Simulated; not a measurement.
# PbS (Galena, Fm-3m): modes against uniaxial strain along [110], part 2 of 3

Wanted: the shifts of the zone-centre modes of PbS (Galena, Fm-3m) with strain.

DFT PBE, scalar-relativistic, plane waves, PAW; PAW set soft_1.

So far. Step 3 (Tight relaxation): The forces vanish by symmetry and the pressure is -0.001 GPa, within the tolerances set. The cell now holds 27.12 Å³/atom.

The database entry behind the starting cell differs from later determinations by our own check (about 0.1 % short), so it need not match the best structure at ambient conditions.

### Step 4. Modes at rest

The modes at rest are the reference of the series, and the response to a field gives the dielectric tensor and the Born charges.

input.yaml reads:

```yaml
crystal:
  lattice:
    - [0.0, 3.0045684586, 3.0045684586]
    - [3.0045684586, 0.0, 3.0045684586]
    - [3.0045684586, 3.0045684586, 0.0]
  atoms:
    - { symbol: S, position: [0.5, 0.5, 0.5] }
    - { symbol: Pb, position: [0.0, 0.0, 0.0] }
kpoints:
  mp_grid: { grid: [16, 16, 16] }
hamiltonian:
  xc: pbe
  pseudopotentials: { kind: paw, paw: { folder: soft_1 } }
scf:
  occupations: { method: fixed }
output:
  eigenvalues: true
phonons:
  method: dfpt
  dielectric: true
  rigid_motions: translations
```

On the command line:

```bash
$ dft run input.yaml --threads 4 --pin off --max-ram 10240MiB --backend cpu --events-out ev --progress --plain --runs-dir out
```

Numbers of over 12 decimals in the logs are rounded to 6 here.

Log:

```text
[...]
Crystal: 2 atoms, lattice volume = 54.247 Å³
Basis set: ecut = 420 eV, 1067 PW (Γ), exchange–correlation on 60×60×60 points (8 copies of the dense FFT grid, shifted against one another)
Bands: 14, of which v1, the nominal top of the filled ones, is band 10 counted from 1 (9 counted from 0)
Symmetry: 48 space group operations
k-points: 349 of 4096 (irreducible under 8 space group operations, time reversal used)
[...]
SCF iter   1: F=—  HF=-12812.300341 eV  |F-HF|=—  |Δ(HF+E_count)|=         —  Δρ=3.14e-2  dr2=1.22e0  ethr=3.10e-3  ⟨swp⟩=4.9  Hψ=24404  notcnv=0  defer=632
[...]
SCF iter   9: F=-12811.990435 eV  HF=-12811.990435 eV  |F-HF|=1.82e-12  |Δ(HF+E_count)|=  2.22e-10  Δρ=1.23e-7  dr2=7.22e-12  ethr=1.00e-12  ⟨swp⟩=7.8  Hψ=36217  notcnv=0
SCF 1 converged in 9 iterations: F = -12811.990435 eV  dr2 = 7.22e-12
[...]
DFPT response loops at Γ: preconditioner auto → none (the input reference at scf.mixing.eps_inf says where Resta's filter doesn't serve); β = 0.50; Broyden in place of MSR1
── the response to a field inside a basis, on 16×16×16 k-points: an SCF that follows is theirs, and a resumed run solves both again ──
Bands: 11, of which v1, the nominal top of the filled ones, is band 10 counted from 1 (9 counted from 0)
k-points: 408 of 4096 (irreducible under 12 space group operations)
[...]
Eigensolver: Dense (408 Hₖ)
SCF iter   1: F=—  HF=-12811.988580 eV  |F-HF|=—  |Δ(HF+E_count)|=         —  Δρ=1.15e-4  dr2=1.34e-6  ethr=1.00e-1
[...]
SCF iter   3: F=-12811.988582 eV  HF=-12811.988582 eV  |F-HF|=9.54e-9  |Δ(HF+E_count)|=   5.38e-7  Δρ=1.06e-5  dr2=2.03e-8  ethr=1.36e-9
SCF 1 converged in 3 iterations: F = -12811.988582 eV  dr2 = 2.03e-8
[...]
SCF converged after 9 iterations
Free energy (F): -12811.990435 eV
[...]
Internal energy: -12811.990435 eV  (E = F + TS)
E sigma→0 (E₀):  -12811.990435 eV
Fermi energy:    7.919858 eV
[...]
--- Band table (eV; the first three rows and the last of 349) ---
  k-point 0: bands = [... 6 lower, 1.8528, 5.9774, 5.9774, 5.9774, 13.0598, 13.0598, 13.0598, 14.7607]
  k-point 1: bands = [... 6 lower, 1.7473, 5.9871, 5.9871, 6.0562, 12.6795, 12.8412, 12.8412, 14.7524]
  k-point 2: bands = [... 6 lower, 1.4597, 6.0160, 6.0160, 6.2651, 11.9071, 12.3403, 12.3403, 14.6952]
  k-point 348: bands = [... 6 lower, 0.1502, 3.8291, 3.8291, 7.0137, 10.1719, 12.6091, 12.6091, 16.0502]
--- Phonons (Γ-DFPT): 2 representative perturbations + reference, on 349 of 4096 k-points (Σ response iterations 6) ---
  k mesh reduced under 8 symmetry operations, with k and −k counted as one. Each operation leaves every solved perturbation unchanged. A smaller set is not considered because the run solves the response to a homogeneous field
  ASR residual: 6.183e-5 → 0.000e0 eV/Å²; symmetrization residual: 6.137e-6 eV/Å²
  ASR residual per site (eV/Å²): 3.76e-6 6.18e-5
  Γ frequencies (cm⁻¹): 0.00 0.00 0.00 43.09 43.09 43.09
  ε∞ (high-frequency dielectric tensor):
       15.762479    -0.000000     0.000000
       -0.000000    15.762479    -0.000000
        0.000000    -0.000000    15.762479
  ε⁰ (static dielectric tensor: ions relaxed, cell fixed):
      356.129994     0.000000    -0.000000
        0.000000   356.129994    -0.000000
       -0.000000    -0.000000   356.129994
  ε⁰ − ε∞ (ionic part):
      340.367515     0.000000    -0.000000
        0.000000   340.367515     0.000000
       -0.000000     0.000000   340.367515
  softest optical mode at Γ: 43.09 cm⁻¹; the repairs (sum rule, projections) moved no ω² at Γ by more than (0.63 cm⁻¹)²
  Born effective charges Z* (e; rows j = field, columns β = displacement):
    site 0:
        -4.39841   -0.00000   -0.00000
         0.00000   -4.39841    0.00000
         0.00000   -0.00000   -4.39841
    site 1:
         4.39841    0.00000    0.00000
        -0.00000    4.39841   -0.00000
        -0.00000    0.00000    4.39841
  Z* charge neutrality: 4.473e-3 e pre-enforcement
  solved inside a basis spanned on kpoints, on 16×16×16 k-points, its susceptibility summed on 20×20×20: ε∞ is read to err by 6.8e-2, Z* by 2.7e-2 e (field_mesh: kpoints solves on kpoints); Z* is corrected for what the basis lacks
  optical modes at Γ without the LO–TO term, one row a degenerate level:
      ω (cm⁻¹)  modes    IR ((D/Å)²/amu)
         43.09      3            48.2272
  optical modes at Γ + LO–TO along q̂ = [1.0000, 0.0000, 0.0000]:
      ω (cm⁻¹)  modes    IR ((D/Å)²/amu)
         43.09      2            32.1515
        204.83      1            16.0757
  optical modes at Γ + LO–TO along q̂ = [0.0000, 1.0000, 0.0000]:
      ω (cm⁻¹)  modes    IR ((D/Å)²/amu)
         43.09      2            32.1515
        204.83      1            16.0757
  optical modes at Γ + LO–TO along q̂ = [0.0000, 0.0000, 1.0000]:
      ω (cm⁻¹)  modes    IR ((D/Å)²/amu)
         43.09      2            32.1515
        204.83      1            16.0757
```

The job ended after 2.5 min (4 threads of Intel Xeon at 2.50GHz (Skylake/Cascade Lake), shared host; peak memory 1.5 GiB; 8.6 min of CPU time).

This step gave:

```yaml
sum_rule_residual_before_enforcement: 6.18e-5 eV/Å²
miss_of_the_charge_sum_rule: 0.004473 e
estimated_error_of_the_dielectric_tensor: 0.06815
estimated_error_of_the_born_charges: 0.02724 e
point_group: m-3m
highest_optical_mode_at_the_zone_centre_no_lo_to_term: 43.09 cm⁻¹
lowest_optical_zone_centre_mode: 43.09 cm⁻¹
mean_high_frequency_dielectric_constant: 15.76
largest_born_charge_third_of_the_trace: -4.398 e
mean_static_dielectric_constant: 356.1
top_of_the_zone_centre_spectrum_with_the_field: 204.8 cm⁻¹
```

Without the LO-TO term. Patterns of degenerate modes are one choice out of their space. Modes at Γ, with each element's share of the kinetic energy:

| mode | frequency (cm⁻¹) | symmetry | S % | Pb % |
| --- | --- | --- | --- | --- |
| 1 | 0.0 | acoustic | 13 | 87 |
| 2 | 0.0 | acoustic | 13 | 87 |
| 3 | 0.0 | acoustic | 13 | 87 |
| 4 | 43.1 | T1u | 87 | 13 |
| 5 | 43.1 | T1u | 87 | 13 |
| 6 | 43.1 | T1u | 87 | 13 |

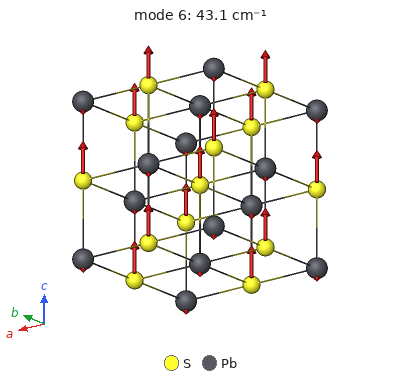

Displacement patterns of mode 6 at Γ; arrows are exaggerated. Some periodic images of atoms are drawn too.

Optical modes at the zone centre, without and with the macroscopic field of the longitudinal modes; each column is sorted by frequency, so a row need not hold one and the same mode. Modes with and without the field, by row:

| rank among optical modes | no field (cm⁻¹) | q along (1, 0, 0) (cm⁻¹) |
| --- | --- | --- |
| 1 | 43.1 | 43.1 |
| 2 | 43.1 | 43.1 |
| 3 | 43.1 | 204.8 |

Born charge (rows field, columns displacement) (e), principal values of the symmetric part by kind of site:

| atom | atoms with these values | low | middle | high | mean |
| --- | --- | --- | --- | --- | --- |
| S1 | 1 | -4.40 | -4.40 | -4.40 | -4.40 |
| Pb2 | 1 | 4.40 | 4.40 | 4.40 | 4.40 |

In full for Pb2:

```
4.40 0.00 0.00
0.00 4.40 0.00
0.00 0.00 4.40
```

High-frequency dielectric tensor:

```
15.76  0.00  0.00
 0.00 15.76  0.00
 0.00  0.00 15.76
```

Static dielectric tensor (ions relaxed, fixed cell):

```
356.1   0.0   0.0
  0.0 356.1   0.0
  0.0   0.0 356.1
```

Transverse modes. Lines of the infrared spectrum (strongest = 100):

| position (cm⁻¹) | label | relative intensity |
| --- | --- | --- |
| 43 | T1u | 100 |

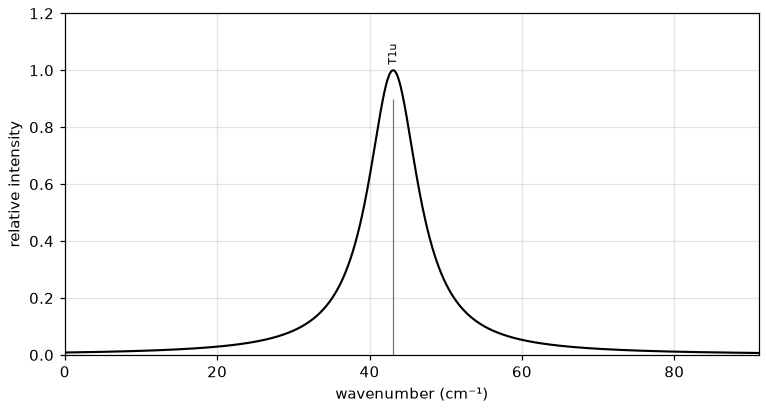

The infrared spectrum, broadened with Lorentzians of width 8 cm⁻¹; bars mark the lines.

Before it was imposed, the acoustic sum rule was missed by 6.2e-5 eV/Å² and the charge sum rule by 0.0045 e. Small misses are needed for a sound result but don't prove that mesh and cutoff are converged. The lowest optical mode is real, 43.1 cm⁻¹.

### Step 5. A member of the series: uniaxial strain of +4 % along [110]

The cell takes a uniaxial strain of +4 % along [110]. The strained length and the angles are held, while the rest of the cell and the atoms relax.

input.yaml reads:

```yaml
crystal:
  lattice:
    - [0.0837930316, 3.0409581654, 2.997882863]
    - [3.0409581654, 0.0837930316, 2.997882863]
    - [3.124751197, 3.124751197, 1.0e-10]
  atoms:
    - { symbol: S, position: [0.5, 0.5, 0.5] }
    - { symbol: Pb, position: [0.0, 0.0, 0.0] }
  conventional_axes: [[0, 0, 1], [1, -1, 0], [1, 1, -1]]
kpoints:
  mp_grid: { grid: [16, 16, 16] }
hamiltonian:
  xc: pbe
  pseudopotentials: { kind: paw, paw: { folder: soft_1 } }
scf:
  occupations: { method: gaussian, width: 0.02 }
output:
  forces: true
  stress: true
  eigenvalues: true
relax:
  adjacent_minimum: "off"
  f_tol: 0.001
  max_steps: 60
  cell: { stress_tol: 0.01, fix: [a, angles] }
```

Log:

```text
[...]
Crystal: 2 atoms, lattice volume = 55.403 Å³
Basis set: ecut = 420 eV, 1071 PW (Γ), exchange–correlation on 60×60×60 points (8 copies of the dense FFT grid, shifted against one another)
Bands: 14, of which v1, the nominal top of the filled ones, is band 10 counted from 1 (9 counted from 0)
Symmetry: 8 space group operations
[...]
k-points: 621 of 4096
[...]
k-point 620: bands = [... 6 lower, 0.5389, 2.9746, 4.3663, 4.9032, 11.8259, 13.1526, 13.2015, 13.2087]
--- Relaxed structure (4 steps of the walk, 4 accepted, 1 SCFs on fresh bases) ---
[...]
cell:  # Å, volume = 55.0747 Å³
    - [0.091225, 3.033526, 2.995156]
    - [3.033526, 0.091225, 2.995156]
    - [3.124751197, 3.124751197, 4.9999941157905496e-11]
  atoms:
    - { symbol: S, position: [0.500000, 0.500000, 0.500000] }
    - { symbol: Pb, position: [0, 0, 0] }
[key lines of the parts left out:]
SCF converged after 9 iterations
Free energy (F): -12811.974202 eV
Fermi energy:    7.907359 eV
P = ⅓ Tr σ = -0.8038 GPa (-8.038 kbar)
```

Elapsed: 64 s, on 4 threads; peak memory 0.77 GiB.

Step by step:

| step | energy less that of the first step (eV) | largest force component (eV/Å) | pressure (GPa) | volume (Å³) |
| --- | --- | --- | --- | --- |
| 1 | 0.0000 | 0.0000 | -1.08 | 55.40 |
| 2 | -0.0004 | 0.0000 | -0.73 | 54.99 |
| 3 | -0.0004 | 0.0000 | -0.80 | 55.07 |
| 4 | -0.0004 | 0.0000 | -0.80 | 55.07 |
| 5* | -0.0004 | 0.0000 | -0.80 | 55.07 |

Relaxation steps marked * repeat the geometry before them on a plane-wave basis chosen anew for their cell, so energy and pressure can jump there.

The run keeps the 8 symmetry operations that it works with, so distortions that break them were not tested.

| conventional cell, symmetrised | before | after | change |
| --- | --- | --- | --- |
| a (Å) | 4.182 | 4.161 | -0.5 % |
| b (Å) | 4.419 | 4.419 | +0.0 % |
| c (Å) | 5.996 | 5.990 | -0.1 % |
| volume (Å³/atom) | 27.70 | 27.54 | -0.6 % |

Final coordinates:

```xyz
2
Lattice="0.0912 3.0335 2.9952 3.0335 0.0912 2.9952 3.1248 3.1248 0.0000" Properties=species:S:1:pos:R:3 pbc="T T T"
S     3.1248    3.1248    2.9952
Pb    0.0000    0.0000    0.0000
```

This step gave:

| Item | Value |
| --- | --- |
| pressure | -0.8038 GPa |
| gap on the k-mesh | 0.2725 eV |
| volume per atom | 27.54 Å³ |

The forces vanish by symmetry.

The cell shrank by 0.6 % in volume.

### Step 6. Zone-centre modes of the member: uniaxial strain of +4 % along [110]

The zone-centre modes follow for uniaxial strain of +4 % along [110].

input.yaml, the sections that differ from step 5:

```yaml
crystal:
  lattice:
    - [0.0912250994, 3.0335260976, 2.9951560112]
    - [3.0335260976, 0.0912250994, 2.9951560112]
    - [3.124751197, 3.124751197, 0.0]
  atoms:
    - { symbol: S, position: [0.5, 0.5, 0.5] }
    - { symbol: Pb, position: [0.0, 0.0, 0.0] }
scf:
  occupations: { method: fixed }
output:
  eigenvalues: true
phonons:
  method: dfpt
# kpoints, hamiltonian: as in step 5
# relax: removed
```

Log:

```text
zone centre: on kpoints.mp_grid the ground state, and the responses unless they are solved on pairs of k-points, stand on 1098 of the mesh's 4096 k-points, reduced under 4 symmetry operations, with k and −k counted as one. Each operation leaves every solved displacement unchanged or reverses it
[...]
Crystal: 2 atoms, lattice volume = 55.075 Å³
Basis set: ecut = 420 eV, 1071 PW (Γ), exchange–correlation on 60×60×60 points (8 copies of the dense FFT grid, shifted against one another)
Bands: 14, of which v1, the nominal top of the filled ones, is band 10 counted from 1 (9 counted from 0)
Symmetry: 8 space group operations
k-points: 1098 of 4096 (irreducible under 4 space group operations)
[...]
SCF iter   1: F=—  HF=-12812.297305 eV  |F-HF|=—  |Δ(HF+E_count)|=         —  Δρ=3.16e-2  dr2=1.27e0  ethr=3.10e-3  ⟨swp⟩=4.9  Hψ=76387  notcnv=0  defer=2073
[...]
SCF iter   9: F=-12811.974202 eV  HF=-12811.974202 eV  |F-HF|=9.09e-12  |Δ(HF+E_count)|=  4.11e-10  Δρ=1.57e-7  dr2=1.27e-11  ethr=1.00e-12  ⟨swp⟩=7.9  Hψ=116418  notcnv=0
SCF 1 converged in 9 iterations: F = -12811.974202 eV  dr2 = 1.27e-11
[...]
SCF converged after 9 iterations
Free energy (F): -12811.974202 eV
[...]
Internal energy: -12811.974202 eV  (E = F + TS)
E sigma→0 (E₀):  -12811.974202 eV
Fermi energy:    7.771088 eV
[...]
--- Band table (eV; the first three rows and the last of 1098) ---
  k-point 0: bands = [... 6 lower, 1.5750, 5.6620, 5.7476, 6.0694, 12.6937, 12.7404, 12.9398, 14.1850]
  k-point 1: bands = [... 6 lower, 1.4688, 5.7115, 5.7947, 6.0756, 12.4156, 12.5131, 12.6789, 14.3202]
  k-point 2: bands = [... 6 lower, 1.1802, 5.7697, 5.9972, 6.0941, 11.6910, 12.0840, 12.1924, 14.4623]
  k-point 1097: bands = [... 6 lower, 0.5389, 2.9746, 4.3663, 4.9032, 11.8259, 13.1526, 13.2015, 13.2087]
[...]
ASR residual: 1.356e-4 → 0.000e0 eV/Å²; symmetrization residual: 6.464e-6 eV/Å²
  ASR residual per site (eV/Å²): 1.59e-5 1.36e-4
  Γ frequencies (cm⁻¹): -59.85 0.00 0.00 0.00 42.58 44.72
  non-analytic LO–TO correction: not included (Born effective charges unavailable; polar crystals: no LO–TO splitting at Γ)
```

It took 2.8 min on 4 threads; peak memory 2.2 GiB; 9.6 min of CPU time.

Numbers from this step:

```yaml
sum_rule_residual_before_enforcement: 1.36e-4 eV/Å²
point_group: mmm
highest_optical_mode_at_the_zone_centre_no_lo_to_term: 44.72 cm⁻¹
lowest_optical_zone_centre_mode: -59.85 cm⁻¹
```

Without the LO-TO term. Patterns of degenerate modes are one choice out of their space. The modes at Γ (shares of kinetic energy by element, %) (negative means imaginary):

| mode | frequency (cm⁻¹) | symmetry | S % | Pb % |
| --- | --- | --- | --- | --- |
| 1 | -59.9 | B2u | 87 | 13 |
| 2 | 0.0 | acoustic | 13 | 87 |
| 3 | 0.0 | acoustic | 13 | 87 |
| 4 | 0.0 | acoustic | 13 | 87 |
| 5 | 42.6 | B3u | 87 | 13 |
| 6 | 44.7 | B1u | 87 | 13 |

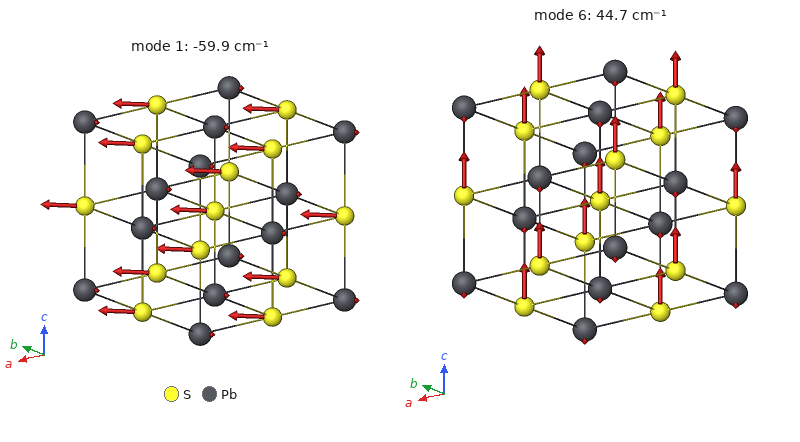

Displacement patterns of modes 1 and 6 at Γ; arrows are exaggerated. Some periodic images of atoms are drawn too.

Without the LO-TO term the lowest optical mode is imaginary, 59.9i cm⁻¹, so the energy falls along it, and the highest lies at 44.7 cm⁻¹.

Between step 4 and this run (strain 4 %) the value for the highest optical mode at the zone centre (no LO-TO term) moves from 43.1 cm⁻¹ to 44.7 cm⁻¹ (+4 %).

### Step 7. Relaxation of a member: uniaxial strain of -4 % along [110]

The cell takes a uniaxial strain of -4 % along [110]. The strained length and the angles are held, while the rest of the cell and the atoms relax.

input.yaml reads:

```yaml
crystal:
  lattice:
    - [-0.085631323, 2.9700170432, 3.0088203331]
    - [2.9700170432, -0.085631323, 3.0088203331]
    - [2.8843857202, 2.8843857202, 0.0]
  atoms:
    - { symbol: S, position: [0.5, 0.5, 0.5] }
    - { symbol: Pb, position: [0.0, 0.0, 0.0] }
  conventional_axes: [[0, 0, 1], [1, -1, 0], [1, 1, -1]]
kpoints:
  mp_grid: { grid: [16, 16, 16] }
hamiltonian:
  xc: pbe
  pseudopotentials: { kind: paw, paw: { folder: soft_1 } }
scf:
  occupations: { method: gaussian, width: 0.02 }
output:
  forces: true
  stress: true
  eigenvalues: true
relax:
  adjacent_minimum: "off"
  f_tol: 0.001
  max_steps: 60
  cell: { stress_tol: 0.01, fix: [a, angles] }
```

Log:

```text
[...]
Crystal: 2 atoms, lattice volume = 53.037 Å³
Basis set: ecut = 420 eV, 1011 PW (Γ), exchange–correlation on 60×60×60 points (8 copies of the dense FFT grid, shifted against one another)
Bands: 14, of which v1, the nominal top of the filled ones, is band 10 counted from 1 (9 counted from 0)
Symmetry: 8 space group operations
[...]
k-points: 621 of 4096
[...]
k-point 620: bands = [... 6 lower, 1.0473, 3.2255, 4.6489, 5.2480, 12.2420, 13.6197, 13.8492, 13.8932]
--- Relaxed structure (4 steps of the walk, 4 accepted, 1 SCFs on fresh bases) ---
[...]
cell:  # Å, volume = 53.3611 Å³
    - [-0.094529, 2.978915, 3.009650]
    - [2.978915, -0.094529, 3.009650]
    - [2.8843857202, 2.8843857202, 0.0]
  atoms:
    - { symbol: S, position: [0.5, 0.5, 0.500000] }
    - { symbol: Pb, position: [0, 0, 0] }
[key lines of the parts left out:]
SCF converged after 9 iterations
Free energy (F): -12811.973041 eV
Fermi energy:    8.375250 eV
P = ⅓ Tr σ = 0.8500 GPa (8.500 kbar)
```

The job ended after 63 s (4 threads; peak memory 0.76 GiB).

Step by step:

| step | energy less that of the first step (eV) | largest force component (eV/Å) | pressure (GPa) | volume (Å³) |
| --- | --- | --- | --- | --- |
| 1 | 0.0000 | 0.0000 | 1.22 | 53.04 |
| 2 | -0.0004 | 0.0000 | 0.71 | 53.49 |
| 3 | -0.0005 | 0.0000 | 0.84 | 53.37 |
| 4 | -0.0005 | 0.0000 | 0.85 | 53.36 |
| 5* | -0.0006 | 0.0000 | 0.85 | 53.36 |

Relaxation steps marked * repeat the geometry before them on a plane-wave basis chosen anew for their cell, so energy and pressure can jump there.

Forces are held to the 8 operations that the run works with; a distortion that breaks them can't arise in this run.

| conventional cell, symmetrised | before | after | change |
| --- | --- | --- | --- |
| a (Å) | 4.079 | 4.079 | -0.0 % |
| b (Å) | 4.321 | 4.347 | +0.6 % |
| c (Å) | 6.018 | 6.019 | +0.0 % |
| volume (Å³/atom) | 26.52 | 26.68 | +0.6 % |

Final coordinates:

```xyz
2
Lattice="-0.0945 2.9789 3.0097 2.9789 -0.0945 3.0097 2.8844 2.8844 0.0000" Properties=species:S:1:pos:R:3 pbc="T T T"
S     2.8844    2.8844    3.0097
Pb    0.0000    0.0000    0.0000
```

Numbers from this step:

```yaml
pressure: 0.8500 GPa
volume_per_atom: 26.68 Å³
gap_on_the_k_mesh: 0.1396 eV
```

The forces vanish by symmetry.

(Part 2 of 3 ends here.)

[Logs are printed without paths, hosts, clocks, repeated set-up lines and the standing remarks that a program may print on its own settings, such as how far it seeks lower states.]

[Hosts, paths, dates, database ids (printed as entryN), source tags and the programs' standing remarks are cut or masked in the printed files.]
